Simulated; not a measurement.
# TaC (Fm-3m): electron–phonon coupling and resistivity

Aim: how strongly do electrons couple to phonons in TaC (Fm-3m), and what resistivity does that give?

Main program and level: unnamed code; DFT PBE, scalar-relativistic, plane waves, PAW; PAW set soft_1.

**What experiment says.**

“Superconductivity and topological aspects of the rock-salt carbides NbC and TaC” (2020, arxiv:2006.02321) reports for TaC, by specific heat (pressed powder pellet): Sommerfeld coefficient γ (normal-state electronic specific-heat coefficient) 3.1 ± 0.8 mJ/(mol K²).

Most raw output is cut from this account.

### Step 1. Starting point

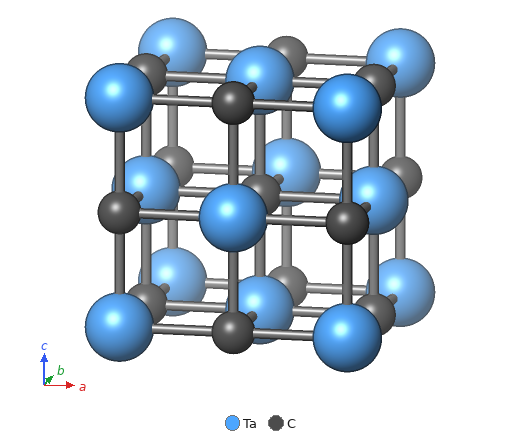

The starting structure, seen slightly off an axis (tantalum blue, carbon dark grey). This picture shows the conventional cell, with its axes. Some periodic images of atoms are drawn too.

### Step 2. Relaxation

Lattice constant and positions set the bands and the force constants, so the cell is relaxed first.

File input.yaml:

```yaml
crystal:
  lattice:
    - [0.0, 2.223, 2.223]
    - [2.223, 0.0, 2.223]
    - [2.223, 2.223, 0.0]
  atoms:
    - { symbol: Ta, position: [0.0, 0.0, 0.0] }
    - { symbol: C, position: [0.5, 0.5, 0.5] }
kpoints:
  mp_grid: { grid: [12, 12, 12] }
hamiltonian:
  xc: pbe
  pseudopotentials: { kind: paw, paw: { folder: soft_1 } }
scf:
  occupations: { method: gaussian, width: 0.1 }
output:
  forces: true
  stress: true
  eigenvalues: true
relax:
  adjacent_minimum: "off"
  f_tol: 0.005
  max_steps: 80
  cell: { stress_tol: 0.05 }
```

On the command line:

```
> dft run input.yaml --threads 16 --pin off --max-ram 92160MiB --backend cuda --events-out ev --progress --plain --runs-dir out --max-vram 78GiB
```

Run time: 2.8 s. Hardware: 1 × NVIDIA GB200 with 16 threads of Arm Neoverse V2, shared host; peak memory 1 GiB; 7.9 s of CPU time.

Relaxation path:

```
step  energy less that of the first step (eV)  largest force component (eV/Å)  pressure (GPa)  volume (Å³)
   1                                   0.0000                          0.0000            6.80        21.97
   2                                  -0.0057                          0.0000           -3.53        22.66
   3                                  -0.0087                          0.0000           -0.11        22.42
   4                                  -0.0087                          0.0000            0.00        22.42
  5*                                  -0.0093                          0.0000            0.03        22.42
```

Relaxation steps marked * repeat the geometry before them on a plane-wave basis chosen anew for their cell, so energy and pressure can jump there.

The run keeps the 48 symmetry operations that it works with, so distortions that break them were not tested.

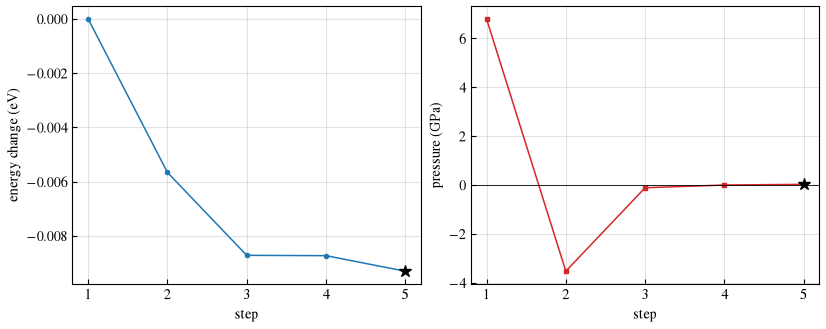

Energy and pressure along the relaxation. Stars mark steps on a basis chosen anew.

| conventional cell, symmetrised | before | after | change |
| --- | --- | --- | --- |
| a (Å) | 4.446 | 4.476 | +0.7 % |
| b (Å) | 4.446 | 4.476 | +0.7 % |
| c (Å) | 4.446 | 4.476 | +0.7 % |
| volume (Å³/atom) | 10.99 | 11.21 | +2.0 % |

The relaxed structure:

```cif
data_structure
_symmetry_space_group_name_H-M 'P 1'
_symmetry_Int_Tables_number 1
_cell_length_a 3.1648
_cell_length_b 3.1648
_cell_length_c 3.1648
_cell_angle_alpha 60.000
_cell_angle_beta 60.000
_cell_angle_gamma 60.000
_cell_volume 22.42
loop_
_atom_site_label
_atom_site_type_symbol
_atom_site_fract_x
_atom_site_fract_y
_atom_site_fract_z
_atom_site_occupancy
Ta1 Ta 0.00000 0.00000 0.00000 1
C2 C 0.50000 0.50000 0.50000 1
```

This step gave:

```yaml
pressure: 0.02650 GPa
volume_per_atom: 11.21 Å³/atom
metallic_on_mesh: yes
gap_on_the_k_mesh: 0 eV
```

The largest force is now zero by symmetry and the largest stress component 0.027 GPa, small enough for phonons.

### Step 3. Electron–phonon run: q 3×3×3, k 9×9×9, scattering 12×12×12

Phonons, couplings and the Boltzmann equation in one run.

File input.yaml:

```yaml
crystal:
  lattice:
    - [0.0, 2.2378791417, 2.2378791417]
    - [2.2378791417, 0.0, 2.2378791417]
    - [2.2378791417, 2.2378791417, 0.0]
  atoms:
    - { symbol: Ta, position: [0.0, 0.0, 0.0] }
    - { symbol: C, position: [0.5, 0.5, 0.5] }
kpoints:
  mp_grid: { grid: [9, 9, 9] }
hamiltonian:
  xc: pbe
  pseudopotentials: { kind: paw, paw: { folder: soft_1 } }
scf:
  occupations: { method: methfessel_paxton, width: 0.2 }
output:
  eigenvalues: true
phonons:
  method: dfpt
  qmesh: [3, 3, 3]
  temperatures: { t_max: 1000, t_step: 50 }
  qpath:
    path:
      - [[0.0, 0.0, 0.0], [0.5, 0.0, 0.5], [0.625, 0.25, 0.625]]
      - [[0.375, 0.375, 0.75], [0.0, 0.0, 0.0], [0.5, 0.5, 0.5], [0.5, 0.25, 0.75], [0.5, 0.0, 0.5]]
    npoints: 6
  electrical_resistivity:
    mesh: [12, 12, 12]
    temperatures: [20.0, 50.0, 80.0, 100.0, 150.0, 200.0, 273.0, 300.0, 400.0, 500.0, 600.0, 800.0]
  superconductivity: { mesh: [12, 12, 12] }
```

Run time: 2.2 s. Hardware: 1 × NVIDIA GB200 with 16 threads; peak memory 1.2 GiB.

The run ended with an error.

The program's message: “electrical resistivity: the mode of lowest frequency at the wavevector [0.0000, 0.3333, 0.3333] is imaginary, -40.94 cm⁻¹ (written negative): the force constants describe an unstable lattice; relax th …”

The run stops because a mode is imaginary on the scattering mesh, where no scattering rate is defined; denser k meshes, other smearings and, between solved wavevectors, finer q meshes show whether the instability is real.

### Step 4. Resistivity: q 4×4×4, k 12×12×12, scattering 16×16×16

The next rung changes the q mesh, which sets the reach of the force constants and couplings; the k mesh of the density and its response; the scattering mesh, which samples the Fermi surface.

input.yaml, the sections that differ from step 3:

```yaml
kpoints:
  mp_grid: { grid: [12, 12, 12] }
phonons:
  method: dfpt
  qmesh: [4, 4, 4]
  temperatures: { t_max: 1000, t_step: 50 }
  qpath:
    path:
      - [[0.0, 0.0, 0.0], [0.5, 0.0, 0.5], [0.625, 0.25, 0.625]]
      - [[0.375, 0.375, 0.75], [0.0, 0.0, 0.0], [0.5, 0.5, 0.5], [0.5, 0.25, 0.75], [0.5, 0.0, 0.5]]
    npoints: 6
  electrical_resistivity:
    mesh: [16, 16, 16]
    temperatures: [20.0, 50.0, 80.0, 100.0, 150.0, 200.0, 273.0, 300.0, 400.0, 500.0, 600.0, 800.0]
  superconductivity: { mesh: [16, 16, 16] }
# crystal, hamiltonian, scf, output: as in step 3
```

Elapsed: 23 s, on 1 × NVIDIA GB200 with 16 threads; peak memory 3.8 GiB; 2.4 min of CPU time.

This step gave:

```
zero-point energy                                                              : 0.1349 eV/cell
share of imaginary modes in the plain interpolation between solved wavevectors : 0
highest frequency, solved or plainly interpolated                              : 649.0 cm⁻¹
Debye temperature (second moment)                                              : 802 K
resistivity at 300 K                                                           : 16.2 μΩ cm
coupling constant λ                                                            : 0.7911
density of states at the Fermi level                                           : 0.3142 states/eV a spin and cell
log mean phonon energy ħω_log                                                  : 21.5 meV
transport coupling constant λ_tr                                               : 1.043, 1.043, 1.043 (xx, yy, zz)
Drude plasma energy                                                            : 8.168, 8.168, 8.168 eV (xx, yy, zz)
resistivity times mean free path                                               : 7.088, 7.088, 7.088 × 10⁻¹⁶ Ω m² (xx, yy, zz)
second-moment phonon energy ħω₂                                                : 37.81 meV
coupling λ by branch                                                           : 0.28, 0.176, 0.16, 0.0552, 0.0542, 0.0662 (branches by rank of frequency)
```

Resistivity, by row:

```csv
T (K),ρ_xx (μΩ cm),ρ_yy,ρ_zz,"ρ by Ziman's lowest order, mean","ρ by relaxation times, mean",within 2 % of the coarser mesh
20,0.005391,0.005391,0.005391,0.0221,0.006781,no
50,0.6707,0.6707,0.6707,1.034,0.5814,no
80,2.431,2.431,2.431,2.787,1.87,no
100,3.679,3.679,3.679,3.995,2.791,no
150,6.702,6.702,6.702,7.037,5.086,yes
200,9.782,9.782,9.782,10.2,7.476,yes
273,14.45,14.45,14.45,14.98,11.14,yes
300,16.2,16.2,16.2,16.77,12.53,yes
400,22.69,22.69,22.69,23.39,17.66,yes
500,29.12,29.12,29.12,29.96,22.74,yes
600,35.48,35.48,35.48,36.47,27.77,yes
800,48.03,48.03,48.03,49.34,37.71,yes
```

The run reports squared frequencies that differ by up to 59 % between the solve mesh and the fine mesh. By its own test the run is not converged in the mesh. λ = 0.791 and 16.2 μΩ cm at 300 K.

### Step 5. Coupling and resistivity: q 4×4×4, k 12×12×12, scattering 20×20×20

The next rung changes the scattering mesh, which samples the Fermi surface.

Changes to input.yaml since step 4:

```diff
@@ -27,4 +27,4 @@
   electrical_resistivity:
-    mesh: [16, 16, 16]
+    mesh: [20, 20, 20]
     temperatures: [20.0, 50.0, 80.0, 100.0, 150.0, 200.0, 273.0, 300.0, 400.0, 500.0, 600.0, 800.0]
-  superconductivity: { mesh: [16, 16, 16] }
+  superconductivity: { mesh: [20, 20, 20] }
```

The job ended after 27 s (1 × NVIDIA GB200 with 16 threads; peak memory 3.7 GiB; 3.5 min of CPU time).

This step gave:

```
resistivity at 300 K                 : 16.48 μΩ cm
coupling constant λ                  : 0.7996
density of states at the Fermi level : 0.3154 states/eV a spin and cell
log mean phonon energy ħω_log        : 21.37 meV
transport coupling constant λ_tr     : 1.061, 1.061, 1.061 (xx, yy, zz)
resistivity times mean free path     : 7.071, 7.071, 7.071 × 10⁻¹⁶ Ω m² (xx, yy, zz)
second-moment phonon energy ħω₂      : 37.61 meV
coupling λ by branch                 : 0.288, 0.177, 0.16, 0.0548, 0.0544, 0.0663 (branches by rank of frequency)
```

The run reports squared frequencies that differ by up to 59 % between the solve mesh and the fine mesh. By its own test the run is not converged in the mesh. λ = 0.800 and 16.5 μΩ cm at 300 K, against 0.791 and 16.2 in the run with q 4×4×4, k 12×12×12, scattering 16×16×16 (+1.1 % and +1.7 %).

### Step 6. Electron–phonon run: q 4×4×4, k 20×20×20, scattering 28×28×28

The next rung changes the k mesh of the density and its response; the scattering mesh, which samples the Fermi surface.

Changes to input.yaml since step 5:

```diff
@@ -9,3 +9,3 @@
 kpoints:
-  mp_grid: { grid: [12, 12, 12] }
+  mp_grid: { grid: [20, 20, 20] }
 hamiltonian:
@@ -27,4 +27,4 @@
   electrical_resistivity:
-    mesh: [20, 20, 20]
+    mesh: [28, 28, 28]
     temperatures: [20.0, 50.0, 80.0, 100.0, 150.0, 200.0, 273.0, 300.0, 400.0, 500.0, 600.0, 800.0]
-  superconductivity: { mesh: [20, 20, 20] }
+  superconductivity: { mesh: [28, 28, 28] }
```

Wall time 48 s (1 × NVIDIA GB200 with 16 threads); peak memory 3.9 GiB; 7.8 min of CPU time.

This step gave:

```
zero-point energy                                 : 0.1364 eV/cell
highest frequency, solved or plainly interpolated : 664.5 cm⁻¹
Debye temperature (second moment)                 : 809 K
resistivity at 300 K                              : 16.9 μΩ cm
coupling constant λ                               : 0.8163
density of states at the Fermi level              : 0.3169 states/eV a spin and cell
log mean phonon energy ħω_log                     : 21.11 meV
transport coupling constant λ_tr                  : 1.091, 1.091, 1.091 (xx, yy, zz)
Drude plasma energy                               : 8.183, 8.183, 8.183 eV (xx, yy, zz)
resistivity times mean free path                  : 7.037, 7.037, 7.037 × 10⁻¹⁶ Ω m² (xx, yy, zz)
second-moment phonon energy ħω₂                   : 37.33 meV
coupling λ by branch                              : 0.3, 0.18, 0.16, 0.055, 0.0547, 0.0666 (branches by rank of frequency)
```

By its own test the run is not converged in the mesh. λ = 0.816 and 16.9 μΩ cm at 300 K, against 0.800 and 16.5 in the run with q 4×4×4, k 12×12×12, scattering 20×20×20 (+2.1 % and +2.5 %).

### Step 7. Resistivity: q 6×6×6, k 24×24×24, scattering 40×40×40

input.yaml, the sections that differ from step 6:

```yaml
kpoints:
  mp_grid: { grid: [24, 24, 24] }
phonons:
  method: dfpt
  qmesh: [6, 6, 6]
  temperatures: { t_max: 1000, t_step: 50 }
  qpath:
    path:
      - [[0.0, 0.0, 0.0], [0.5, 0.0, 0.5], [0.625, 0.25, 0.625]]
      - [[0.375, 0.375, 0.75], [0.0, 0.0, 0.0], [0.5, 0.5, 0.5], [0.5, 0.25, 0.75], [0.5, 0.0, 0.5]]
    npoints: 6
  electrical_resistivity:
    mesh: [40, 40, 40]
    temperatures: [20.0, 50.0, 80.0, 100.0, 150.0, 200.0, 273.0, 300.0, 400.0, 500.0, 600.0, 800.0]
  superconductivity: { mesh: [40, 40, 40] }
# crystal, hamiltonian, scf, output: as in step 6
```

Elapsed: 3.2 min, on 1 × NVIDIA GB200 with 16 threads; peak memory 14 GiB; 34 min of CPU time.

This step gave:

* zero-point energy: 0.1356 eV/cell
* highest frequency, solved or plainly interpolated: 665.4 cm⁻¹
* Debye temperature (second moment): 806 K
* resistivity at 300 K: 16.86 μΩ cm
* coupling constant λ: 0.8145
* density of states at the Fermi level: 0.316 states/eV a spin and cell
* log mean phonon energy ħω_log: 21.06 meV
* transport coupling constant λ_tr: 1.089, 1.089, 1.089 (xx, yy, zz)
* Drude plasma energy: 8.181, 8.181, 8.181 eV (xx, yy, zz)
* resistivity times mean free path: 7.046, 7.046, 7.046 × 10⁻¹⁶ Ω m² (xx, yy, zz)
* second-moment phonon energy ħω₂: 37.31 meV
* coupling λ by branch: 0.301, 0.179, 0.158, 0.0551, 0.0546, 0.0662 (branches by rank of frequency)

Solved on the 6×6×6 mesh alone; all other wavevectors are interpolated. The phonon branches at the labelled points (cm⁻¹):

```csv
point,branch 1,branch 2,branch 3,branch 4,branch 5,branch 6
Γ,0,0,0,540,540,540
X,148,148,172,576,576,612
U,128,152,178,597,606,610
jump to K,128,152,178,597,606,610
Γ,0,0,0,540,540,540
L,82,82,123,613,613,665
W,118,162,162,581,581,614
X,148,148,172,576,576,612
```

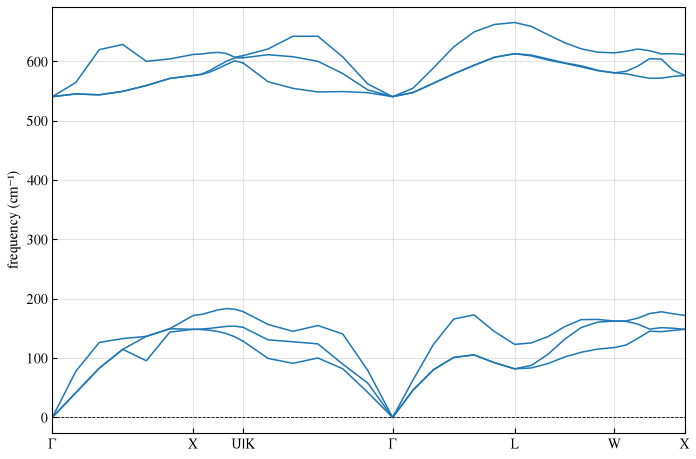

Phonon branches along the path.

By its own test the run is not converged in the mesh. λ = 0.815 and 16.9 μΩ cm at 300 K, against 0.816 and 16.9 in the run with q 4×4×4, k 20×20×20, scattering 28×28×28 (-0.2 % and -0.2 %).

### Step 8. Cost and result by level

Times are for 1 × NVIDIA GB200 with 16 threads of Arm Neoverse V2, shared host. The runs compared:

```csv
no.,run,resistivity at 300 K (μΩ cm),coupling constant λ,log mean phonon energy ħω_log (meV),time,memory (GiB)
1,"q 4×4×4, k 12×12×12, scattering 16×16×16",16.2,0.7911,21.5,23 s,3.8
2,"q 4×4×4, k 12×12×12, scattering 20×20×20",16.48,0.7996,21.37,27 s,3.7
3,"q 4×4×4, k 20×20×20, scattering 28×28×28",16.9,0.8163,21.11,48 s,3.9
4,"q 6×6×6, k 24×24×24, scattering 40×40×40",16.86,0.8145,21.06,3.2 min,14
```

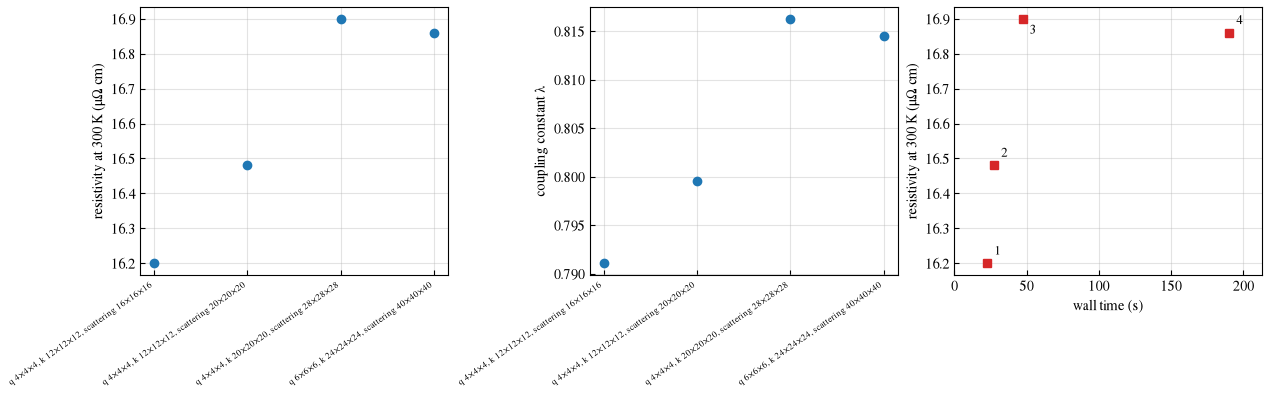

The series as plots; the last panel sets the first result against cost, with the runs numbered as in the table.

(Part 1 of 2 ends here.)

[Logs are printed without paths, hosts, clocks, repeated set-up lines and the standing remarks that a program may print on its own settings, such as how far it seeks lower states.]

[Hosts, paths, dates, database ids (printed as entryN), source tags and the programs' standing remarks are cut or masked in the printed files.]
